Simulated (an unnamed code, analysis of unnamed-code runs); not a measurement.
# KSc2F7 (Cmmm): the host for defect calculations

Aim: the runs on the perfect crystal KSc2F7 (Cmmm) that a defect calculation needs first.

Calculated with the unnamed code; plane-wave PAW DFT, PBEsol; relaxation of the host's cell and atoms, in the first sound run; inputs show where later runs differ.

## (1) The structure

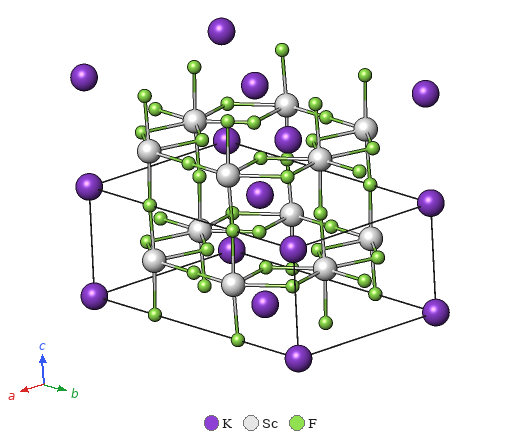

The cell as given, from a free direction (potassium purple, scandium white, fluorine green). 1×1×2 cells are drawn. This picture shows the conventional cell, with its axes. Some periodic images of atoms are drawn too.

## (2) Host cell relaxation

Lattice and positions are set free, within the symmetry that the program keeps.

cell/input.yaml reads:

```yaml
crystal:
  lattice:
    - [3.272068, -5.2948105, 0.0]
    - [3.272068, 5.2948105, 0.0]
    - [0.0, 0.0, 4.0483448]
  atoms:
    - { symbol: K, position: [0.0, 0.0, 0.0] }
    - { symbol: Sc, position: [0.30657857, 0.69342143, 0.5] }
    - { symbol: Sc, position: [0.69342143, 0.30657857, 0.5] }
    - { symbol: F, position: [0.29680315, 0.70319685, 0.0] }
    - { symbol: F, position: [0.70319685, 0.29680315, 0.0] }
    - { symbol: F, position: [0.33323063, 0.04528462, 0.5] }
    - { symbol: F, position: [0.66676937, 0.95471538, 0.5] }
    - { symbol: F, position: [0.04528462, 0.33323063, 0.5] }
    - { symbol: F, position: [0.95471538, 0.66676937, 0.5] }
    - { symbol: F, position: [0.5, 0.5, 0.5] }
basis:
  ecutwfc: 420
  xc_grid: 2
hamiltonian:
  xc: pbesol
kpoints:
  mp_grid: { grid: [5, 5, 7] }
scf:
  occupations: { method: fixed }
  max_iter: 100
relax:
  f_tol: 0.005
  max_steps: 60
  cell: {}
output:
  forces: true
  stress: true
checkpoint:
  write: "../cell.run"
  compress: false
  write_wavefunctions: false
  write_every: 100000
```

Started as:

```bash
$ dft run input.yaml --threads 4 --pin off --max-ram 7536MiB --backend cpu --events-out ev --progress --plain --runs-dir out
```

Numbers of over 12 decimals in the logs are rounded to 6 here.

The program printed:

```text
[... repeated set-up lines and file paths are left out, and long positions are rounded to six places ...]
Engine: dft, x86_64-unknown-linux-gnu
Pseudopotentials: kind: paw
Pseudopotential: K, paw, valence charge 9, recommended cutoff 420 eV (normal), K.paw
Pseudopotential: Sc, paw, valence charge 11, recommended cutoff 420 eV (normal), Sc.paw
Pseudopotential: F, paw, valence charge 7, recommended cutoff 420 eV (normal), F.paw
Functional definition: PBEsol
  exchange = pbesol_x
  correlation = pbesol_c
Crystal: 10 atoms, lattice volume = 140.275 Å³
Basis set: ecut = 420 eV, 2743 PW (Γ), exchange–correlation on 90×90×60 points (8 copies of the dense FFT grid, shifted against one another)
Bands: 50, of which v1, the nominal top of the filled ones, is band 40 counted from 1 (39 counted from 0)
Symmetry: 8 space group operations
Space group: Cmmm (ITA 65), of the structure as read, at distance tolerance 5.2e-5 Å
k-points: 36 of 175
Non-local potential: K, projectors of the file, l = 0: 3, l = 1: 2, l = 2: 2
Non-local potential: Sc, projectors of the file, l = 0: 3, l = 1: 2, l = 2: 3, l = 3: 1
Non-local potential: F, projectors of the file, l = 0: 2, l = 1: 2, l = 2: 1
PAW form: soft (Blöchl's): semilocal exchange-correlation on the pseudo side does not see the compensation charge
PAW frozen core: K, regenerated for the run's functional, and the local potential with it (the file was generated under x = pbe(κ = 0.804, μ = 0.219515), c = pbe(β = 0.066725))
PAW frozen core: Sc, regenerated for the run's functional, and the local potential with it (the file was generated under x = pbe(κ = 0.804, μ = 0.219515), c = pbe(β = 0.066725))
PAW frozen core: F, regenerated for the run's functional, and the local potential with it (the file was generated under x = pbe(κ = 0.804, μ = 0.219515), c = pbe(β = 0.066725))
PAW one-centre angular grid: K, 110 points (default); XC on 64 Gauss nodes
PAW one-centre angular grid: Sc, 590 points (default); XC on 64 Gauss nodes
PAW one-centre angular grid: F, 110 points (default); XC on 64 Gauss nodes
Initial density: superposition of atomic densities (neutral atoms: chi_scale 0, normalization atom), corrected by the library's trained network
Initial wavefunctions: pseudopotential atomic-orbital guess
Functional: x = pbesol(κ = 0.804, μ = 0.123457), c = pbesol(β = 0.046)
SCF iter   1: F=—  HF=-11360.105640 eV  |F-HF|=—  |Δ(HF+E_count)|=         —  Δρ=1.48e-2  dr2=1.98e-1  ethr=1.77e-3  ⟨swp⟩=4.0  Hψ=6287  notcnv=0  defer=190
preconditioner: auto → Resta (q_TF=auto, 2.485 Å⁻¹)  ε∞=3.5  [insulator: Δε(μ)=5.612 eV  Ē_g=17.172 eV  n_scr=36 (ndim 8)  ℏωp=27.3 eV  f_vac=0.154  ε∞_Penn≈3.5]
SCF iter   2: F=—  HF=-11360.053841 eV  |F-HF|=—  |Δ(HF+E_count)|=   5.18e-2  Δρ=3.64e-3  dr2=9.72e-3  ethr=2.47e-4  ⟨swp⟩=2.0  Hψ=3207  notcnv=0  defer=270
SCF iter   3: F=—  HF=-11360.051686 eV  |F-HF|=—  |Δ(HF+E_count)|=   2.16e-3  Δρ=1.13e-3  dr2=1.28e-3  ethr=1.21e-5  ⟨swp⟩=2.0  Hψ=2681  notcnv=0  defer=216
automatic band count: iteration 3 solves 48 bands in place of 50: the levels show a gap, and the empty bands left out lie too high to hold charge; the band table lists the bands solved (type scf.n_extra_bands for more)
SCF iter   4: F=—  HF=-11360.051754 eV  |F-HF|=—  |Δ(HF+E_count)|=   6.82e-5  Δρ=2.48e-4  dr2=7.35e-5  ethr=1.59e-6  ⟨swp⟩=2.0  Hψ=3154  notcnv=0  defer=216
SCF iter   5: F=—  HF=-11360.052097 eV  |F-HF|=—  |Δ(HF+E_count)|=   3.43e-4  Δρ=1.24e-4  dr2=1.48e-5  ethr=9.18e-8  ⟨swp⟩=2.0  Hψ=2803  notcnv=0  defer=86
SCF iter   6: F=—  HF=-11360.052094 eV  |F-HF|=—  |Δ(HF+E_count)|=   2.33e-6  Δρ=3.38e-5  dr2=1.39e-6  ethr=1.84e-8  ⟨swp⟩=2.0  Hψ=2740  notcnv=0  defer=86
SCF iter   7: F=—  HF=-11360.052095 eV  |F-HF|=—  |Δ(HF+E_count)|=   1.05e-6  Δρ=8.73e-6  dr2=1.30e-7  ethr=1.74e-9  ⟨swp⟩=2.0  Hψ=2869  notcnv=0  defer=86
SCF iter   8: F=-11360.052095 eV  HF=-11360.052095 eV  |F-HF|=9.47e-9  |Δ(HF+E_count)|=   7.21e-8  Δρ=2.84e-6  dr2=1.01e-8  ethr=1.25e-10  ⟨swp⟩=4.0  Hψ=5281  notcnv=0
SCF 1 converged in 8 iterations: F = -11360.052095 eV  dr2 = 1.01e-8
  greatest PAW one-centre occupation: 0.998 electrons in one spin orbital (limit 2), on the Sc atom at site 2 (counted from 0), in its partial waves of l = 0
relax step   1: F+E_penalty+E_count = -11360.05209534 eV  Δ(F+E_penalty+E_count) = +0.000e0 eV  max|allowed force component| = 1.342e-1 eV/Å  Δτ_max = 0.0000 Å  P = -1.159 GPa  Ω = 140.275 Å³  (8 SCF iters, dr2 threshold 1.00e-7 eV, accepted)
[... the SCF cycles and remarks between the steps are left out from here to the last step ...]
relax step   2: F+E_penalty+E_count = -11360.06189749 eV  Δ(F+E_penalty+E_count) = -9.802e-3 eV  max|allowed force component| = 2.595e-2 eV/Å  Δτ_max = 0.0079 Å  P = -0.301 GPa  Ω = 139.404 Å³  energy of the carried Pulay correction = +3.397e-3 eV  (5 SCF iters, dr2 threshold 1.00e-6 eV, accepted)
relax step   3: F+E_penalty+E_count = -11360.06410133 eV  Δ(F+E_penalty+E_count) = -2.204e-3 eV  max|allowed force component| = 5.035e-3 eV/Å  Δτ_max = 0.0023 Å  P = +0.031 GPa  Ω = 138.977 Å³  energy of the carried Pulay correction = +5.069e-3 eV  (5 SCF iters, dr2 threshold 5.09e-7 eV, accepted)
relax step   4: F+E_penalty+E_count = -11360.06398608 eV  Δ(F+E_penalty+E_count) = +1.152e-4 eV  max|allowed force component| = 2.633e-3 eV/Å  Δτ_max = 0.0022 Å  P = +0.019 GPa  Ω = 139.013 Å³  energy of the carried Pulay correction = +4.926e-3 eV  (6 SCF iters, dr2 threshold 1.58e-9 eV, accepted)
relax step   5: F+E_penalty+E_count = -11360.05900450 eV  Δ(F+E_penalty+E_count) = +4.982e-3 eV  max|allowed force component| = 2.652e-3 eV/Å  Δτ_max = 0.0000 Å  P = -0.055 GPa  Ω = 139.013 Å³  stress off target by 8.15e-2 GPa  SCF on the basis re-selected at this cell (its energy is not comparable with the rows above)  (6 SCF iters)
relax step   6: F+E_penalty+E_count = -11360.05927984 eV  Δ(F+E_penalty+E_count) = -2.753e-4 eV  max|allowed force component| = 4.037e-3 eV/Å  Δτ_max = 0.0013 Å  P = -0.002 GPa  Ω = 138.949 Å³  energy of the carried Pulay correction = +2.561e-4 eV  (5 SCF iters, dr2 threshold 1.66e-8 eV, accepted)
iter 1 solved again at ethr=1.88e-9 eV; its pass at ethr=3.10e-3 eV (dr2=1.50e-6 eV) is discarded
SCF iter   1: F=—  HF=-11360.059014 eV  |F-HF|=—  |Δ(HF+E_count)|=         —  Δρ=1.76e-5  dr2=1.02e-7  ethr=1.88e-9  ⟨swp⟩=3.0  Hψ=11289  notcnv=0  defer=258
SCF iter   2: F=—  HF=-11360.059030 eV  |F-HF|=—  |Δ(HF+E_count)|=   1.60e-5  Δρ=1.08e-5  dr2=6.61e-8  ethr=1.27e-10  ⟨swp⟩=3.0  Hψ=3932  notcnv=0  defer=271
SCF iter   3: F=—  HF=-11360.059030 eV  |F-HF|=—  |Δ(HF+E_count)|=   4.27e-8  Δρ=6.06e-6  dr2=1.38e-8  ethr=8.26e-11  ⟨swp⟩=2.0  Hψ=2485  notcnv=0  defer=271
SCF iter   4: F=—  HF=-11360.059031 eV  |F-HF|=—  |Δ(HF+E_count)|=   9.96e-8  Δρ=2.00e-6  dr2=1.89e-9  ethr=1.73e-11  ⟨swp⟩=2.7  Hψ=2824  notcnv=0  defer=271
SCF iter   5: F=—  HF=-11360.059031 eV  |F-HF|=—  |Δ(HF+E_count)|=   9.79e-9  Δρ=4.55e-7  dr2=1.86e-10  ethr=2.37e-12  ⟨swp⟩=2.0  Hψ=2712  notcnv=0  defer=271
SCF iter   6: F=-11360.059031 eV  HF=-11360.059031 eV  |F-HF|=7.46e-11  |Δ(HF+E_count)|=  2.73e-11  Δρ=2.98e-7  dr2=6.00e-11  ethr=1.00e-12  ⟨swp⟩=4.0  Hψ=5643  notcnv=0
SCF 7 converged in 6 iterations: F = -11360.059031 eV  dr2 = 6.00e-11
relax step   7: F+E_penalty+E_count = -11360.05903060 eV  Δ(F+E_penalty+E_count) = +2.492e-4 eV  max|allowed force component| = 4.037e-3 eV/Å  Δτ_max = 0.0000 Å  P = -0.004 GPa  Ω = 138.949 Å³  stress off target by 9.96e-3 GPa  SCF on the basis re-selected at this cell (its energy is not comparable with the rows above)  (6 SCF iters)
basis re-selected at this cell: Δ(F+E_penalty+E_count) = +2.492e-4 eV, ΔP = -0.002 GPa vs the last step (what re-selecting the basis moved, of the pressure what is left beyond the Pulay correction that the steps carried, after the strain that the cell walked [...]
SCF converged after 6 iterations
Free energy (F): -11360.059031 eV
Harris-Foulkes:  -11360.059031 eV  (|F-HF|=7.46e-11)
Internal energy: -11360.059031 eV  (E = F + TS)
E sigma→0 (E₀):  -11360.059031 eV
Fermi energy:    2.288567 eV
--- Per-component energies (eV) ---
  E_band       = -751.741181
  E_kinetic    = 2223.705837
  E_local      = -6998.570138  (includes V_loc(G=0)·N_el)
  E_nonlocal   = 685.604751
  E_hartree    = 2594.604657
  E_xc         = -894.748570
  E_vxc        = -1136.129482  (∫ρ·V_xc dr)
  E_paw        = -3977.583938  (= ΣΔE_a)
  E_vpaw       = -715.575623  (= ΣTr[D̂ρ^β])
  E_aug_tail   = 0.014438  (compensation charges beyond the density's cutoff)
  E_ewald      = -4993.749103
  E_core_change = 0.663034  (= ΣΔE_core)
  E_smearing   = -0.000000  (= −TS)
  E_closure    = -0.000000  (closes the sum)
  Σ components = -11360.059031   (vs F -11360.059031, Δ=0.00e0)
--- Forces (eV/Å), atoms counted from 1 ---
  atom   1  K     -0.00000000     0.00000000     0.00000000
  atom   2  Sc     0.00000000     0.00403704     0.00000000
  atom   3  Sc    -0.00000000    -0.00403704    -0.00000000
  atom   4  F      0.00000000    -0.00016284     0.00000000
  atom   5  F      0.00000000     0.00016284    -0.00000000
  atom   6  F     -0.00055755    -0.00070995    -0.00000000
  atom   7  F      0.00055755     0.00070995     0.00000000
  atom   8  F     -0.00055755     0.00070995     0.00000000
  atom   9  F      0.00055755    -0.00070995     0.00000000
  atom  10  F      0.00000000     0.00000000     0.00000000
  max |Σ_I F_I| component: 8.67e-19 eV/Å
--- Stress (GPa, compression-positive) ---
       -0.003248       0.000000       0.000000
        0.000000       0.000830       0.000000
        0.000000       0.000000      -0.009963
  P = ⅓ Tr σ = -0.0041 GPa (-0.041 kbar)
--- Relaxed structure (5 steps of the walk, 5 accepted, 2 SCFs on fresh bases) ---
  F+E_penalty+E_count = -11360.05903060 eV   max|allowed force component| = 4.037e-3 eV/Å   (the final SCF, on the basis selected at the relaxed cell)
  cell:  # Å, volume = 138.9486 Å³
    - [3.253499, -5.292292, 1.1180359752965531e-18]
    - [3.253499, 5.292292, -1.118035975296555e-18]
    - [0, -8.548360940971796e-19, 4.034871]
  atoms:
    - { symbol: K, position: [0, 0, 0] }
    - { symbol: Sc, position: [0.306935, 0.693065, 0.500000] }
    - { symbol: Sc, position: [0.693065, 0.306935, 0.500000] }
    - { symbol: F, position: [0.297749, 0.702251, -1.3727052221406934e-19] }
    - { symbol: F, position: [0.702251, 0.297749, 1.372705222140693e-19] }
    - { symbol: F, position: [0.333723, 0.044280, 0.500000] }
    - { symbol: F, position: [0.666277, 0.955720, 0.500000] }
    - { symbol: F, position: [0.044280, 0.333723, 0.500000] }
    - { symbol: F, position: [0.955720, 0.666277, 0.500000] }
    - { symbol: F, position: [0.500000, 0.500000, 0.500000] }
```

Wall time 15 s (4 threads of Intel Xeon Platinum 8488C (Sapphire Rapids), shared host); peak memory 0.76 GiB.

The steps of the relaxation:

```csv
step,energy less that of the first step (eV),largest force component (eV/Å),pressure (GPa),volume (Å³)
1,0.0000,0.1342,-1.16,140.27
2,-0.0098,0.0260,-0.30,139.40
3,-0.0120,0.0050,0.03,138.98
4,-0.0119,0.0026,0.02,139.01
5,-0.0069,0.0027,-0.05,139.01
6,-0.0072,0.0040,0.00,138.95
7*,-0.0069,0.0040,0.00,138.95
```

Relaxation steps marked * repeat the geometry before them on a plane-wave basis chosen anew for their cell, so energy and pressure can jump there. The log counts 2 steps on a newly chosen plane-wave basis, not all of them marked here; energy and pressure can jump at such steps.

The run keeps the 8 symmetry operations that it works with, so distortions that break them were not tested.

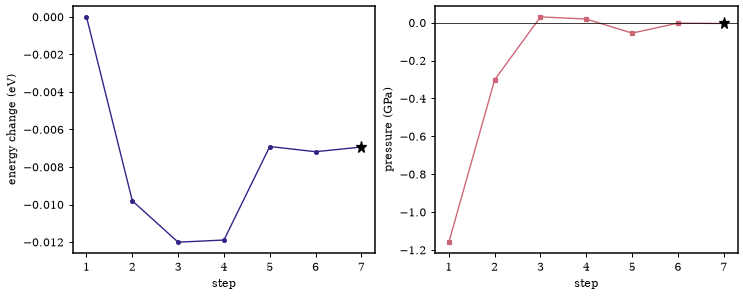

Energy and pressure along the relaxation. Stars mark steps on a basis chosen anew.

```csv
"conventional cell, symmetrised",before,after,change
a (Å),6.544,6.507,-0.6 %
b (Å),10.590,10.585,-0.0 %
c (Å),4.048,4.035,-0.3 %
volume (Å³/atom),14.03,13.89,-0.9 %
```

The atoms that moved most (Å, as changes of fractional coordinates times the final cell):

```csv
atom,dx,dy,dz,length
F4,0.000,-0.010,0.000,0.010
F5,0.000,0.010,0.000,0.010
F7,0.002,0.008,0.000,0.008
F9,0.002,-0.008,0.000,0.008
F8,-0.002,0.008,0.000,0.008
F6,-0.002,-0.008,0.000,0.008
```

This step gave:

```yaml
pressure: -0.004127 GPa
```

The relaxation ends with a largest force component of 0.0040 eV/Å and a pressure of 0.00 GPa.

## (3) Dielectric tensors of the host

The response to a uniform electric field gives the electronic dielectric tensor.

This step: plane-wave PAW DFPT, PBEsol; dielectric tensors, Born charges and zone-centre modes of the host (unnamed code).

eps/input.yaml reads:

```yaml
crystal:
  lattice:
    - [3.2534989567, -5.2922917781, 0.0]
    - [3.2534989567, 5.2922917781, 0.0]
    - [0.0, 0.0, 4.0348712247]
  atoms:
    - { symbol: K, position: [0.0, 0.0, 0.0] }
    - { symbol: Sc, position: [0.3069351227, 0.6930648773, 0.5] }
    - { symbol: Sc, position: [0.6930648773, 0.3069351227, 0.5] }
    - { symbol: F, position: [0.2977485033, 0.7022514967, 0.0] }
    - { symbol: F, position: [0.7022514967, 0.2977485033, 0.0] }
    - { symbol: F, position: [0.3337226402, 0.0442795502, 0.5] }
    - { symbol: F, position: [0.6662773598, 0.9557204498, 0.5] }
    - { symbol: F, position: [0.0442795502, 0.3337226402, 0.5] }
    - { symbol: F, position: [0.9557204498, 0.6662773598, 0.5] }
    - { symbol: F, position: [0.5, 0.5, 0.5] }
basis:
  ecutwfc: 420
hamiltonian:
  xc: pbesol
kpoints:
  mp_grid: { grid: [5, 5, 6] }
scf:
  occupations: { method: fixed }
  max_iter: 100
phonons:
  method: dfpt
  dielectric: true
  rigid_motions: translations
```

The program printed:

```text
[...]
Crystal: 10 atoms, lattice volume = 138.949 Å³
Basis set: ecut = 420 eV, 2715 PW (Γ), exchange–correlation on 90×90×54 points (8 copies of the dense FFT grid, shifted against one another)
Bands: 50, of which v1, the nominal top of the filled ones, is band 40 counted from 1 (39 counted from 0)
Symmetry: 8 space group operations
k-points: 76 of 150 (irreducible under 1 space group operation, time reversal used)
[...]
SCF iter   1: F=—  HF=-11360.113154 eV  |F-HF|=—  |Δ(HF+E_count)|=         —  Δρ=1.49e-2  dr2=1.97e-1  ethr=1.77e-3  ⟨swp⟩=4.0  Hψ=13298  notcnv=0  defer=398
[...]
SCF iter  11: F=-11360.059221 eV  HF=-11360.059221 eV  |F-HF|=6.73e-11  |Δ(HF+E_count)|=  3.40e-10  Δρ=1.15e-7  dr2=2.17e-11  ethr=1.00e-12  ⟨swp⟩=12.2  Hψ=21104  notcnv=0
SCF 1 converged in 11 iterations: F = -11360.059221 eV  dr2 = 2.17e-11
[...]
NSCF: frozen V_eff on 8 k-points
DFPT response loops at Γ: preconditioner auto → none (the input reference at scf.mixing.eps_inf says where Resta's filter doesn't serve); β = 0.50; Broyden in place of MSR1
SCF converged after 11 iterations
Free energy (F): -11360.059221 eV
[...]
Internal energy: -11360.059221 eV  (E = F + TS)
E sigma→0 (E₀):  -11360.059221 eV
Fermi energy:    2.288582 eV
[...]
--- Band table (eV; the first three rows and the last of 76) ---
[...]
[... further k-points left out ...]
--- Phonons (Γ-DFPT): 15 representative perturbations + reference, on 76 of 150 k-points (Σ response iterations 59) ---
  k mesh reduced under 1 symmetry operation, with k and −k counted as one. Each operation leaves every solved perturbation unchanged. A smaller set is not considered because the run solves the response to a homogeneous field
  ASR residual: 1.810e-3 → 0.000e0 eV/Å²; symmetrization residual: 7.405e-6 eV/Å²
  ASR residual per site (eV/Å²): 1.27e-4 1.81e-3 1.81e-3 1.69e-3 1.69e-3 1.96e-5 1.96e-5 1.96e-5 1.96e-5 1.09e-4
  Γ frequencies (cm⁻¹): 0.00 0.00 0.00 79.55 90.13 98.81 101.23 115.84 129.39 140.98 150.40 155.80 159.21 170.10 183.31 200.49 238.46 291.49 315.19 326.46 354.02 364.87 365.65 374.46 383.30 437.57 454.70 457.14 473.31 531.59
  ε∞ (high-frequency dielectric tensor):
        2.496480    -0.000000     0.000000
       -0.000000     2.404464    -0.000000
        0.000000    -0.000000     2.389231
  ε⁰ (static dielectric tensor: ions relaxed, cell fixed):
       12.710283    -0.000000     0.000000
       -0.000000     9.409560     0.000000
        0.000000     0.000000     8.519458
  ε⁰ − ε∞ (ionic part):
       10.213803    -0.000000     0.000000
       -0.000000     7.005096     0.000000
        0.000000     0.000000     6.130227
  softest optical mode at Γ: 79.55 cm⁻¹; the repairs (sum rule, projections) moved no ω² at Γ by more than (5.24 cm⁻¹)²
  Born effective charges Z* (e; rows j = field, columns β = displacement):
    site 0:
         1.10312   -0.00000   -0.00000
        -0.00000    1.30608   -0.00000
         0.00000   -0.00000    1.28939
    site 1:
         3.93504   -0.00000   -0.00000
        -0.00000    3.49397   -0.00000
        -0.00000   -0.00000    3.76950
    site 2:
         3.93504   -0.00000    0.00000
        -0.00000    3.49397    0.00000
         0.00000    0.00000    3.76950
    site 3:
        -0.69902   -0.00000   -0.00000
        -0.00000   -0.65918   -0.00000
        -0.00000   -0.00000   -2.57528
    site 4:
        -0.69902   -0.00000    0.00000
        -0.00000   -0.65918    0.00000
         0.00000    0.00000   -2.57528
    site 5:
        -1.72239   -0.17182   -0.00000
        -0.22850   -1.08861    0.00000
        -0.00000    0.00000   -0.75769
    site 6:
        -1.72239   -0.17182    0.00000
        -0.22850   -1.08861   -0.00000
         0.00000   -0.00000   -0.75769
    site 7:
        -1.72239    0.17182    0.00000
         0.22850   -1.08861    0.00000
         0.00000    0.00000   -0.75769
    site 8:
        -1.72239    0.17182   -0.00000
         0.22850   -1.08861   -0.00000
        -0.00000   -0.00000   -0.75769
    site 9:
        -0.68561   -0.00000   -0.00000
        -0.00000   -2.62123   -0.00000
        -0.00000   -0.00000   -0.64708
  Z* charge neutrality: 7.584e-5 e pre-enforcement
  k-mesh period / interband length: 24.2 Å / 1.07 Å = 22.70 at k = (0.0000, 0.0000, 0.0000), direct gap 6.153 eV — 14 or more, which is no proof of convergence
  optical modes at Γ without the LO–TO term, one row a degenerate level:
      ω (cm⁻¹)  modes    IR ((D/Å)²/amu)
         79.55      1             1.7897
[...]
optical modes at Γ + LO–TO along q̂ = [1.0000, 0.0000, 0.0000]:
      ω (cm⁻¹)  modes    IR ((D/Å)²/amu)
[...]
optical modes at Γ + LO–TO along q̂ = [0.0000, 1.0000, 0.0000]:
      ω (cm⁻¹)  modes    IR ((D/Å)²/amu)
[...]
optical modes at Γ + LO–TO along q̂ = [0.0000, 0.0000, 1.0000]:
      ω (cm⁻¹)  modes    IR ((D/Å)²/amu)
[...]
315.19      1            17.6374
        326.46      1             0.0000
        354.02      1             0.0000
        364.87      1            12.1326
        365.65      1             9.2479
        374.46      1            11.4592
        383.30      1             0.0000
        437.57      1             0.0000
        454.70      1             0.0000
        473.31      1             0.0000
        531.59      1             2.4951
        637.00      1            33.2448
```

It took 3.8 min on 4 threads; peak memory 2.5 GiB.

Reading the cycles: dr2 is the Hartree energy of the density residual (eV), the measure of convergence; HF is the Harris–Foulkes estimate of the energy, which meets the free energy F at convergence.

Electronic dielectric tensor:

```
2.50 0.00 0.00
0.00 2.40 0.00
0.00 0.00 2.39
```

Static dielectric tensor:

```
12.71  0.00  0.00
 0.00  9.41  0.00
 0.00  0.00  8.52
```

The principal values of the electronic dielectric tensor are 2.39, 2.40 and 2.50. The principal values of the static dielectric tensor are 8.52, 9.41 and 12.71.

(Part 1 of 3 ends here.)

[Logs are printed without paths, hosts, clocks, repeated set-up lines and the standing remarks that a program may print on its own settings, such as how far it seeks lower states.]

[Hosts, paths, dates, database ids (printed as entryN), source tags and the programs' standing remarks are cut or masked in the printed files.]

[Runs of the host that timed out are not shown.]

[For some hosts the program warned that the k-mesh of the response run may be too coarse for force constants and the static dielectric constant; such warnings are not always shown.]
